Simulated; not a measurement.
# H3NS2Sn: a spread of methods and bases

How do the results and run time of H3NS2Sn respond when the settings are drawn wide?

Method: the settings change from run to run; program: unnamed code, Gaussian basis.

### Step 1. The relaxed structure

An earlier PBE0-D4 in a triple-zeta def2 set relaxation fixed the geometry. Sn takes a core potential in def2 sets; no spin-orbit term is included.

7 atoms, charge 0, spin multiplicity 1.

Atoms are counted from 1 here; the program's logs count them from 0.

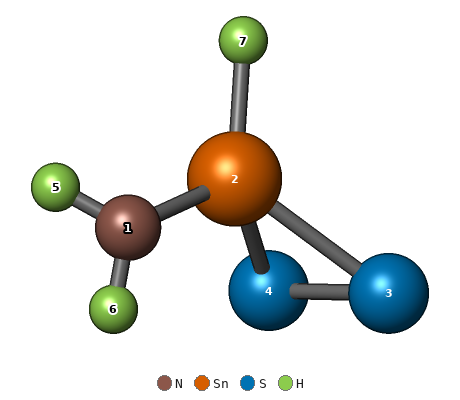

The structure; nitrogen brown, tin orange, sulfur blue, hydrogen green; atoms are numbered from 1 in the order of the file.

### Step 2. wB97X-V/def2-TZVPP

in.yaml reads:

```yaml
crystal:
  periodic: [false, false, false]
  atoms:
    - {symbol: N, position_ang: [-0.858945, 1.180397, 0.033223]}
    - {symbol: Sn, position_ang: [0.658780, -0.125863, 0.009562]}
    - {symbol: S, position_ang: [0.436948, -1.947328, 1.490239]}
    - {symbol: S, position_ang: [0.292321, -2.381578, -0.639346]}
    - {symbol: H, position_ang: [-0.847304, 1.845798, -0.729004]}
    - {symbol: H, position_ang: [-1.763738, 0.727185, 0.057854]}
    - {symbol: H, position_ang: [2.143137, 0.633389, -0.268328]}
basis:
  gaussian: {orbitals: def2-TZVPP}
hamiltonian: {xc: {name: wB97X-V}}
```

Command:

```console
$ dft run in.yaml --threads 2 --pin off --events-out ev --progress --plain --max-ram 4352MiB
```

What it wrote:

```text
Functional definition: wB97X-V
  name "wB97X-V"
  cite "Mardirossian & Head-Gordon, Phys. Chem. Chem. Phys. 16, 9904 (2014) doi:10.1039/C3CP54374A"
  cite "Becke, J. Chem. Phys. 107, 8554 (1997) doi:10.1063/1.475007"
  cite "Vydrov & Van Voorhis, J. Chem. Phys. 133, 244103 (2010) doi:10.1063/1.3521275"
  parameter omega = 0.3/bohr
  parameter cx = 0.167
  parameter cx1 = 0.603
  parameter cx2 = 1.194
  parameter css0 = 0.556
  parameter css1 = -0.257
  parameter cos0 = 1.219
  parameter cos1 = -1.850
  parameter b = 6.0
  parameter c = 0.01
  exchange = spin_sum(e_x_unif_sr(omega)*poly(b97_u_x, 1 - cx, cx1, cx2)) + cx*exact_x_sr(omega) + exact_x_lr(omega)
  correlation = spin_sum(e_c_pw_same_spin*poly(b97_u_same, css0, css1))
      + integral(e_c_pw_opposite_spin*poly(b97_u_opposite, cos0, cos1)) + vv10(b, c)
1346 factors; their error is unknown
262 factors; integrals over basis functions are off by at most 1.8e-5 eV
mean field evaluation 1: about -29033.6638 eV, gradient 5.0e1 eV
mean field evaluation 2: about -29032.8122 eV, gradient 5.4e1 eV
mean field evaluation 4: about -29038.6733 eV, gradient 1.9e0 eV
mean field evaluation 8: about -29038.6854 eV, gradient 6.2e-2 eV
mean field evaluation 16: about -29038.7407 eV, gradient 2.2e-4 eV
mean field -29038.74069096 eV, -1067.1540372273 hartree, gradient 1.6e-5 eV, S^2 0.000000; 0 other end points of the search recorded, 0 dependent functions left out
reference -29038.74068888 eV, -1067.1540371510 hartree; 32, 32 occupied and 175, 175 virtual orbitals, 1346 factors
Total energy: -29038.74068888 eV, -1067.1540371510 hartree
```

Wall time 10 s (2 threads of Arm Neoverse V2, shared host); peak memory 0.54 GiB.

### Step 3. HF/def2-TZVPD

Changes to in.yaml since step 2:

```diff
@@ -11,3 +11,4 @@
 basis:
-  gaussian: {orbitals: def2-TZVPP}
-hamiltonian: {xc: {name: wB97X-V}}
+  gaussian: {orbitals: def2-TZVPD}
+hamiltonian: {xc: {name: HF}}
+output: {forces: true}
```

Same command.

What it wrote, shortened:

```text
Functional definition: HF
  name "HF"
  cite "Fock, Z. Phys. 61, 126 (1930) doi:10.1007/BF01340294"
  parent pbe
[...]
1670 factors; their error is unknown
[...]
mean field -28971.23728956 eV, -1064.6733329813 hartree, gradient 1.8e-5 eV, S^2 0.000000; 0 other end points of the search recorded, 0 dependent functions left out
[...]
reference -28971.23728956 eV, -1064.6733329813 hartree; 32, 32 occupied and 180, 180 virtual orbitals, 1670 factors
Total energy: -28971.23728956 eV, -1064.6733329813 hartree
Atom 0 at    -0.858945     1.180397     0.033223 Å, force    -0.270961    -0.135209    -0.569916 eV/Å
Atom 1 at     0.658780    -0.125863     0.009562 Å, force    -0.078013     0.127203     0.097079 eV/Å
Atom 2 at     0.436948    -1.947328     1.490239 Å, force     0.016416    -0.047054    -0.041020 eV/Å
Atom 3 at     0.292321    -2.381578    -0.639346 Å, force     0.011468     0.065291     0.049076 eV/Å
Atom 4 at    -0.847304     1.845798    -0.729004 Å, force    -0.094084    -0.338160     0.487035 eV/Å
Atom 5 at    -1.763738     0.727185     0.057854 Å, force     0.482307     0.364112    -0.008279 eV/Å
Atom 6 at     2.143137     0.633389    -0.268328 Å, force    -0.067132    -0.036182    -0.013974 eV/Å
Dipole moment:     0.033969     0.746652    -0.367041 e Å
```

Run time: 4.7 s. Hardware: 2 threads of Arm Neoverse V2, shared host; peak memory 0.67 GiB.

Largest force 0.645 eV/Å, dipole 4.00 D.

### Step 4. B2PLYP/def2-SVPD

Changes to in.yaml since step 3:

```diff
@@ -11,4 +11,4 @@
 basis:
-  gaussian: {orbitals: def2-TZVPD}
-hamiltonian: {xc: {name: HF}}
+  gaussian: {orbitals: def2-SVPD}
+hamiltonian: {xc: {name: B2PLYP}}
 output: {forces: true}
```

The command is unchanged.

What it wrote, shortened:

```text
Functional definition: B2PLYP
  name "B2PLYP"
  cite "Grimme, J. Chem. Phys. 124, 034108 (2006) doi:10.1063/1.2148954"
  cite "Becke, Phys. Rev. A 38, 3098 (1988) doi:10.1103/PhysRevA.38.3098"
  cite "Lee, Yang & Parr, Phys. Rev. B 37, 785 (1988) doi:10.1103/PhysRevB.37.785"
[...]
1347 factors; integrals over basis functions are off by at most 1.2e-3 eV
[...]
mean field -29012.02536642 eV, -1066.1722671587 hartree, gradient 3.8e-6 eV, S^2 0.000000; 0 other end points of the search recorded, 0 dependent functions left out
15 core orbitals not correlated: weight in the atoms' cores, before any rotation towards them, 1.000 or more for the frozen orbitals, at most 0.000 for the correlated occupied ones
reference -29012.02553407 eV, -1066.1722733200 hartree; 17, 17 occupied and 98, 98 virtual orbitals, 1347 factors
second order -19.67280688 eV of doubles, -0.00000000 eV of singles
[...]
Total energy: -29017.33719193 eV, -1066.3674731458 hartree
Atom 0 at    -0.858945     1.180397     0.033223 Å, force    -0.212157     0.275502     0.060154 eV/Å
Atom 1 at     0.658780    -0.125863     0.009562 Å, force     0.611358     0.640023    -0.186760 eV/Å
Atom 2 at     0.436948    -1.947328     1.490239 Å, force     0.006992    -0.350400     1.246325 eV/Å
Atom 3 at     0.292321    -2.381578    -0.639346 Å, force    -0.135000    -0.777912    -1.004950 eV/Å
Atom 4 at    -0.847304     1.845798    -0.729004 Å, force    -0.043494     0.238567    -0.152176 eV/Å
Atom 5 at    -1.763738     0.727185     0.057854 Å, force    -0.277713    -0.046808     0.047984 eV/Å
Atom 6 at     2.143137     0.633389    -0.268328 Å, force     0.050014     0.021028    -0.010577 eV/Å
Dipole moment:     0.000730     0.693844    -0.332699 e Å
```

It took 10 s on 2 threads of Arm Neoverse V2, shared host; peak memory 0.49 GiB.

Largest force 1.295 eV/Å, dipole 3.70 D.

### Step 5. revPBE/def2-TZVP

This run has D4 dispersion, the search for lower states set to off.

Changes to in.yaml since step 4:

```diff
@@ -11,4 +11,5 @@
 basis:
-  gaussian: {orbitals: def2-SVPD}
-hamiltonian: {xc: {name: B2PLYP}}
+  gaussian: {orbitals: def2-TZVP}
+hamiltonian: {xc: {name: revPBE}, dispersion: d4}
+scf: {lower_state_search: off}
 output: {forces: true}
```

Launched as before.

What it wrote, shortened:

```text
Functional definition: revPBE
  name "revPBE"
  cite "Zhang & Yang, Phys. Rev. Lett. 80, 890 (1998) doi:10.1103/PhysRevLett.80.890"
  cite "Perdew, Burke & Ernzerhof, Phys. Rev. Lett. 77, 3865 (1996) doi:10.1103/PhysRevLett.77.3865"
[...]
1197 factors; their error is unknown
[...]
mean field -29039.99536588 eV, -1067.2001456802 hartree, gradient 8.8e-6 eV, S^2 0.000000; 0 other end points of the search recorded, 0 dependent functions left out
[...]
reference -29039.99541916 eV, -1067.2001476384 hartree; 32, 32 occupied and 141, 141 virtual orbitals, 1197 factors
Total energy: -29040.51364528 eV, -1067.2191920970 hartree
Atom 0 at    -0.858945     1.180397     0.033223 Å, force    -0.091683     0.321998     0.358594 eV/Å
Atom 1 at     0.658780    -0.125863     0.009562 Å, force     0.339523     0.156079    -0.145097 eV/Å
Atom 2 at     0.436948    -1.947328     1.490239 Å, force    -0.017620    -0.200558     0.632302 eV/Å
Atom 3 at     0.292321    -2.381578    -0.639346 Å, force    -0.088297    -0.466621    -0.494520 eV/Å
Atom 4 at    -0.847304     1.845798    -0.729004 Å, force    -0.001166     0.249991    -0.311657 eV/Å
Atom 5 at    -1.763738     0.727185     0.057854 Å, force    -0.347257    -0.181698    -0.012405 eV/Å
Atom 6 at     2.143137     0.633389    -0.268328 Å, force     0.206501     0.120809    -0.027216 eV/Å
Dipole moment:    -0.033877     0.670389    -0.325811 e Å
Checks for a lower state left out: stability, starts, cluster_reference, orbital_swaps, neighbouring_geometries, increment
```

Wall time 1.9 s (2 threads of Arm Neoverse V2, shared host).

Largest force 0.686 eV/Å, dipole 3.58 D.

### Step 6. B97/def2-mTZVP

This run has coordinates scaled by 1.05, density fitting with def2-universal-jkfit, a grid of angular degree 47, finite nuclei.

in.yaml reads:

```yaml
crystal:
  periodic: [false, false, false]
  atoms:
    - {symbol: N, position_ang: [-0.901892, 1.239417, 0.034884]}
    - {symbol: Sn, position_ang: [0.691719, -0.132156, 0.010040]}
    - {symbol: S, position_ang: [0.458796, -2.044694, 1.564751]}
    - {symbol: S, position_ang: [0.306937, -2.500657, -0.671314]}
    - {symbol: H, position_ang: [-0.889669, 1.938088, -0.765454]}
    - {symbol: H, position_ang: [-1.851925, 0.763544, 0.060746]}
    - {symbol: H, position_ang: [2.250294, 0.665058, -0.281744]}
basis:
  gaussian: {orbitals: def2-mTZVP, fitting: {mean_field: def2-universal-jkfit}, final_grid: {core_spheres: 20, valence_spheres: 16, degree: 47}, nuclear_model: gaussian}
hamiltonian: {xc: {name: B97}}
output: {forces: true}
```

Launched as before.

What it wrote, shortened:

```text
Functional definition: B97
  name "B97"
  cite "Becke, J. Chem. Phys. 107, 8554 (1997) doi:10.1063/1.475007"
[...]
      + integral(e_c_pw_opposite_spin*poly(b97_u_opposite, cos0, cos1, cos2))
605 factors; integrals over basis functions are off by at most 7.0e-1 eV
[...]
mean field -29039.28827502 eV, -1067.1741605705 hartree, gradient 2.0e-5 eV, S^2 0.000000; 0 other end points of the search recorded, 0 dependent functions left out
[...]
reference -29039.28830330 eV, -1067.1741616096 hartree; 32, 32 occupied and 76, 76 virtual orbitals, 605 factors
Total energy: -29039.28830330 eV, -1067.1741616096 hartree
Atom 0 at    -0.901892     1.239417     0.034884 Å, force    -0.513907    -0.187630    -0.884394 eV/Å
Atom 1 at     0.691719    -0.132156     0.010040 Å, force    -0.468321    -0.335485     0.090943 eV/Å
Atom 2 at     0.458796    -2.044694     1.564751 Å, force     0.067232     0.611647    -0.901180 eV/Å
Atom 3 at     0.306937    -2.500657    -0.671314 Å, force     0.173061     0.805500     0.574359 eV/Å
Atom 4 at    -0.889669     1.938088    -0.765454 Å, force    -0.062646    -1.245721     1.165235 eV/Å
Atom 5 at    -1.851925     0.763544     0.060746 Å, force     1.570531     0.717085    -0.204776 eV/Å
Atom 6 at     2.250294     0.665058    -0.281744 Å, force    -0.765950    -0.365395     0.159813 eV/Å
Dipole moment:    -0.003452     0.758850    -0.375158 e Å
```

Run time: 2.8 s. Hardware: 2 threads of Arm Neoverse V2, shared host.

Largest force 1.739 eV/Å, dipole 4.07 D.

### Step 7. wPBEh/def2-mTZVP

Options: multiplicity 3, restricted open-shell orbitals, the search for lower states set to full.

in.yaml reads:

```yaml
crystal:
  periodic: [false, false, false]
  atoms:
    - {symbol: N, position_ang: [-0.858945, 1.180397, 0.033223]}
    - {symbol: Sn, position_ang: [0.658780, -0.125863, 0.009562]}
    - {symbol: S, position_ang: [0.436948, -1.947328, 1.490239]}
    - {symbol: S, position_ang: [0.292321, -2.381578, -0.639346]}
    - {symbol: H, position_ang: [-0.847304, 1.845798, -0.729004]}
    - {symbol: H, position_ang: [-1.763738, 0.727185, 0.057854]}
    - {symbol: H, position_ang: [2.143137, 0.633389, -0.268328]}
basis:
  gaussian: {orbitals: def2-mTZVP}
magnetization: {spin_polarized: false, initial_magnetization: 2}
hamiltonian: {xc: {name: wPBEh}}
scf: {lower_state_search: full}
output: {forces: true}
```

Launched as before.

What it wrote, shortened:

```text
Functional definition: wPBEh
  name "wPBEh"
  cite "Heyd, Scuseria & Ernzerhof, J. Chem. Phys. 118, 8207 (2003) doi:10.1063/1.1564060"
  cite "Krukau, Vydrov, Izmaylov & Scuseria, J. Chem. Phys. 125, 224106 (2006) doi:10.1063/1.2404663"
  cite "Heyd & Scuseria, J. Chem. Phys. 120, 7274 (2004) doi:10.1063/1.1668634"
  cite "Ernzerhof & Perdew, J. Chem. Phys. 109, 3313 (1998) doi:10.1063/1.476928"
  cite "Perdew, Burke & Ernzerhof, Phys. Rev. Lett. 77, 3865 (1996) doi:10.1103/PhysRevLett.77.3865"
  parent pbe
[...]
1078 factors; integrals over basis functions are off by at most 1.1e-3 eV
94 factors; integrals over basis functions are off by at most 2.8e-7 eV
[...]
mean field -29031.70812230 eV, -1066.8955950960 hartree, gradient 3.4e-5 eV, S^2 2.000000; 10 other end points of the search recorded, 0 dependent functions left out
[...]
reference -29031.70816730 eV, -1066.8955967497 hartree; 33, 31 occupied and 75, 77 virtual orbitals, 1078 factors
Total energy: -29031.70816730 eV, -1066.8955967497 hartree
Atom 0 at    -0.858945     1.180397     0.033223 Å, force    -0.084472     0.081292     0.041807 eV/Å
Atom 1 at     0.658780    -0.125863     0.009562 Å, force     0.175223     0.129271    -0.020812 eV/Å
Atom 2 at     0.436948    -1.947328     1.490239 Å, force     0.320433     0.812513     4.894769 eV/Å
Atom 3 at     0.292321    -2.381578    -0.639346 Å, force    -0.351993    -1.173562    -4.831739 eV/Å
Atom 4 at    -0.847304     1.845798    -0.729004 Å, force    -0.048255     0.069439    -0.055657 eV/Å
Atom 5 at    -1.763738     0.727185     0.057854 Å, force    -0.100690     0.039689    -0.011165 eV/Å
Atom 6 at     2.143137     0.633389    -0.268328 Å, force     0.089753     0.041358    -0.017203 eV/Å
Dipole moment:    -0.018337     0.685277    -0.372434 e Å
```

Wall time 24 s (2 threads of Arm Neoverse V2, shared host); peak memory 0.46 GiB.

Largest force 4.985 eV/Å, dipole 3.75 D.

### Step 8. RPBE/def2-mTZVP

Set apart from the defaults: D4 dispersion, high accuracy.

Changes to in.yaml since step 7:

```diff
@@ -12,5 +12,4 @@
   gaussian: {orbitals: def2-mTZVP}
-magnetization: {spin_polarized: false, initial_magnetization: 2}
-hamiltonian: {xc: {name: wPBEh}}
-scf: {lower_state_search: full}
+hamiltonian: {xc: {name: RPBE}, dispersion: d4}
+accuracy: high
 output: {forces: true}
```

The command is unchanged.

What it wrote, shortened:

```text
Functional definition: RPBE
  name "RPBE"
  cite "Hammer, Hansen & Nørskov, Phys. Rev. B 59, 7413 (1999) doi:10.1103/PhysRevB.59.7413"
  cite "Perdew, Burke & Ernzerhof, Phys. Rev. Lett. 77, 3865 (1996) doi:10.1103/PhysRevLett.77.3865"
[...]
2179 factors; integrals over basis functions are off by at most 3.9e-9 eV
[...]
mean field -29041.92207547 eV, -1067.2709509517 hartree, gradient 3.6e-8 eV, S^2 0.000000; 0 other end points of the search recorded, 0 dependent functions left out
[...]
reference -29041.92207961 eV, -1067.2709511038 hartree; 32, 32 occupied and 76, 76 virtual orbitals, 2179 factors
Total energy: -29042.58542737 eV, -1067.2953286843 hartree
Atom 0 at    -0.858945     1.180397     0.033223 Å, force    -0.124321     0.408658     0.423468 eV/Å
Atom 1 at     0.658780    -0.125863     0.009562 Å, force     0.475983     0.375824    -0.203426 eV/Å
Atom 2 at     0.436948    -1.947328     1.490239 Å, force    -0.008530    -0.302659     1.164189 eV/Å
Atom 3 at     0.292321    -2.381578    -0.639346 Å, force    -0.138849    -0.783570    -0.946500 eV/Å
Atom 4 at    -0.847304     1.845798    -0.729004 Å, force    -0.045278     0.326933    -0.377007 eV/Å
Atom 5 at    -1.763738     0.727185     0.057854 Å, force    -0.443764    -0.181844    -0.021461 eV/Å
Atom 6 at     2.143137     0.633389    -0.268328 Å, force     0.284759     0.156658    -0.039262 eV/Å
Dipole moment:    -0.041776     0.697844    -0.351177 e Å
```

Run time: 6 s. Hardware: 2 threads of Arm Neoverse V2, shared host.

Largest force 1.237 eV/Å, dipole 3.76 D.

### Step 9. PBE0-DH/def2-TZVPP

Options: charge -1, multiplicity 2.

Changes to in.yaml since step 8:

```diff
@@ -11,5 +11,6 @@
 basis:
-  gaussian: {orbitals: def2-mTZVP}
-hamiltonian: {xc: {name: RPBE}, dispersion: d4}
-accuracy: high
+  gaussian: {orbitals: def2-TZVPP}
+total_charge: -1
+magnetization: {spin_polarized: true, initial_magnetization: 1}
+hamiltonian: {xc: {name: PBE0-DH}}
 output: {forces: true}
```

Launched as before.

What it wrote, shortened:

```text
Functional definition: PBE0-DH
  name "PBE0-DH"
  cite "Brémond & Adamo, J. Chem. Phys. 135, 024106 (2011) doi:10.1063/1.3604569"
  cite "Perdew, Burke & Ernzerhof, Phys. Rev. Lett. 77, 3865 (1996) doi:10.1103/PhysRevLett.77.3865"
[...]
1374 factors; integrals over basis functions are off by at most 1.0e-3 eV
[...]
mean field -29027.09595694 eV, -1066.7261011451 hartree, gradient 9.4e-6 eV, S^2 0.758503; 7 other end points of the search recorded, 0 dependent functions left out
15 core orbitals not correlated: weight in the atoms' cores, before any rotation towards them, 1.000 or more for the frozen orbitals, at most 0.000 for the correlated occupied ones
reference -29027.09598164 eV, -1066.7261020528 hartree; 18, 17 occupied and 174, 175 virtual orbitals, 1374 factors
second order -30.58160899 eV of doubles, -0.00000000 eV of singles
[...]
Total energy: -29030.91868276 eV, -1066.8665837280 hartree
Atom 0 at    -0.858945     1.180397     0.033223 Å, force    -1.361291     1.401301     0.866861 eV/Å
Atom 1 at     0.658780    -0.125863     0.009562 Å, force    -0.055863     0.729810    -1.730458 eV/Å
Atom 2 at     0.436948    -1.947328     1.490239 Å, force    -0.004263    -0.544180     0.157746 eV/Å
Atom 3 at     0.292321    -2.381578    -0.639346 Å, force    -0.230631    -2.259476     0.238065 eV/Å
Atom 4 at    -0.847304     1.845798    -0.729004 Å, force    -0.002058    -0.175886    -0.032582 eV/Å
Atom 5 at    -1.763738     0.727185     0.057854 Å, force     0.100769     0.085779    -0.084969 eV/Å
Atom 6 at     2.143137     0.633389    -0.268328 Å, force     1.553337     0.762653     0.585337 eV/Å
Dipole moment:    -0.028361     0.525825    -0.046174 e Å
```

Run time: 61 s. Hardware: 2 threads of Arm Neoverse V2, shared host; peak memory 1.1 GiB.

Largest force 2.284 eV/Å, ⟨S²⟩ 0.759.

### Step 10. wB97M-V/ANO-RCC-VTZP

Changes to in.yaml since step 9:

```diff
@@ -11,6 +11,4 @@
 basis:
-  gaussian: {orbitals: def2-TZVPP}
-total_charge: -1
-magnetization: {spin_polarized: true, initial_magnetization: 1}
-hamiltonian: {xc: {name: PBE0-DH}}
+  gaussian: {orbitals: ANO-RCC-VTZP}
+hamiltonian: {xc: {name: wB97M-V}}
 output: {forces: true}
```

The command is unchanged.

What it wrote, shortened:

```text
Functional definition: wB97M-V
  name "wB97M-V"
  cite "Mardirossian & Head-Gordon, J. Chem. Phys. 144, 214110 (2016) doi:10.1063/1.4952647"
  cite "Becke, J. Chem. Phys. 107, 8554 (1997) doi:10.1063/1.475007"
  cite "Vydrov & Van Voorhis, J. Chem. Phys. 133, 244103 (2010) doi:10.1063/1.3521275"
  # Of w^i u^j: cxij and so on, Table III.
[...]
  gx(w, u) = 1 - cx + cx01*u + cx10*w
  gss(w, u) = css00 + css04*u^4 + css10*w + css20*w^2 + css43*w^4*u^3
  gos(w, u) = cos00 + cos10*w + (cos20 + cos21*u)*w^2 + (cos60 + cos61*u)*w^6
[...]
      + integral(e_c_pw_mod_opposite_spin*gos(b97_w_opposite, b97_u_opposite)) + vv10(b, c)
1834 factors; their error is unknown
341 factors; integrals over basis functions are off by at most 1.5e-5 eV
[...]
mean field -191329.46197587 eV, -7031.2280398460 hartree, gradient 6.5e-5 eV, S^2 0.000000; 0 other end points of the search recorded, 0 dependent functions left out
[...]
reference -191329.46206813 eV, -7031.2280432366 hartree; 46, 46 occupied and 162, 162 virtual orbitals, 1834 factors
Total energy: -191329.46206813 eV, -7031.2280432366 hartree
Relativity: scalar
Atom 0 at    -0.858945     1.180397     0.033223 Å, force    -0.022470    -0.017126    -0.054611 eV/Å
Atom 1 at     0.658780    -0.125863     0.009562 Å, force     0.131606     0.048793     0.003889 eV/Å
Atom 2 at     0.436948    -1.947328     1.490239 Å, force     0.005632     0.003624     0.139300 eV/Å
Atom 3 at     0.292321    -2.381578    -0.639346 Å, force    -0.013772    -0.019563    -0.129010 eV/Å
Atom 4 at    -0.847304     1.845798    -0.729004 Å, force    -0.032978    -0.015265     0.039494 eV/Å
Atom 5 at    -1.763738     0.727185     0.057854 Å, force     0.016796     0.045634    -0.006222 eV/Å
Atom 6 at     2.143137     0.633389    -0.268328 Å, force    -0.084812    -0.046097     0.007160 eV/Å
Dipole moment:     0.011614     0.683914    -0.333930 e Å
```

Wall time 41 s (2 threads of Arm Neoverse V2, shared host); peak memory 1.2 GiB.

Largest force 0.140 eV/Å, dipole 3.66 D.

### Step 11. All runs side by side

| level | charge | multiplicity | geometry | functions | energy (eV) | time |
| --- | --- | --- | --- | --- | --- | --- |
| wB97X-V/def2-TZVPP | 0 | 1 | relaxed | 207 | -29038.741 | 10 s |
| HF/def2-TZVPD | 0 | 1 | relaxed | 212 | -28971.237 | 4.7 s |
| B2PLYP/def2-SVPD | 0 | 1 | relaxed | 130 | -29017.337 | 10 s |
| revPBE/def2-TZVP | 0 | 1 | relaxed | 173 | -29040.514 | 1.9 s |
| B97/def2-mTZVP | 0 | 1 | scaled | 108 | -29039.288 | 2.8 s |
| wPBEh/def2-mTZVP | 0 | 3 | relaxed | 108 | -29031.708 | 24 s |
| RPBE/def2-mTZVP | 0 | 1 | relaxed | 108 | -29042.585 | 6 s |
| PBE0-DH/def2-TZVPP | -1 | 2 | relaxed | 207 | -29030.919 | 61 s |
| wB97M-V/ANO-RCC-VTZP | 0 | 1 | relaxed | 208 | -191329.462 | 41 s |

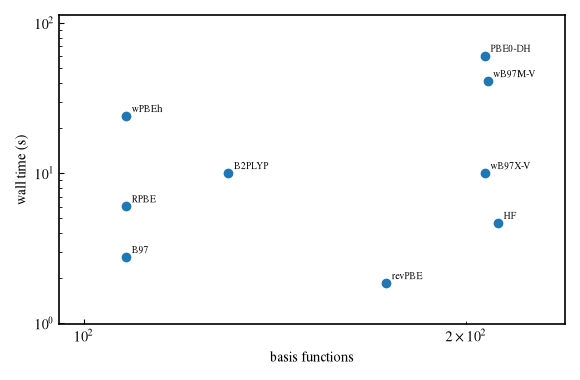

Wall time against the number of basis functions (shared host).

### Step 12. Results

| quantity | value |
| --- | --- |
| runs | 9 |
| quickest | revPBE/def2-TZVP, 1.9 s |
| slowest | PBE0-DH/def2-TZVPP, 61 s |
| spread of total energies, same state and geometry | 162358.2 eV |
| dipole, same state and geometry | 3.58 to 4.00 D |

**Reading.** PBE0-DH/def2-TZVPP took 33 times as long as revPBE/def2-TZVP. The jobs differ in tasks and options as well as level. The totals spread over 162358 eV; they can't be compared across methods or bases. Some of these runs are scalar-relativistic and others not, which shifts the totals of all-electron atoms past neon by eV; core potentials, where a basis has them, take the core out of the total altogether. At the PBE0-D4/def2-TZVP geometry and in the same state, runs without warnings or point charges leave forces up to 1.29 eV/Å (B2PLYP/def2-SVPD), against 1.7 eV/Å where the atoms were moved. At that geometry and state the dipole changes by 12 % between the lowest and highest value.
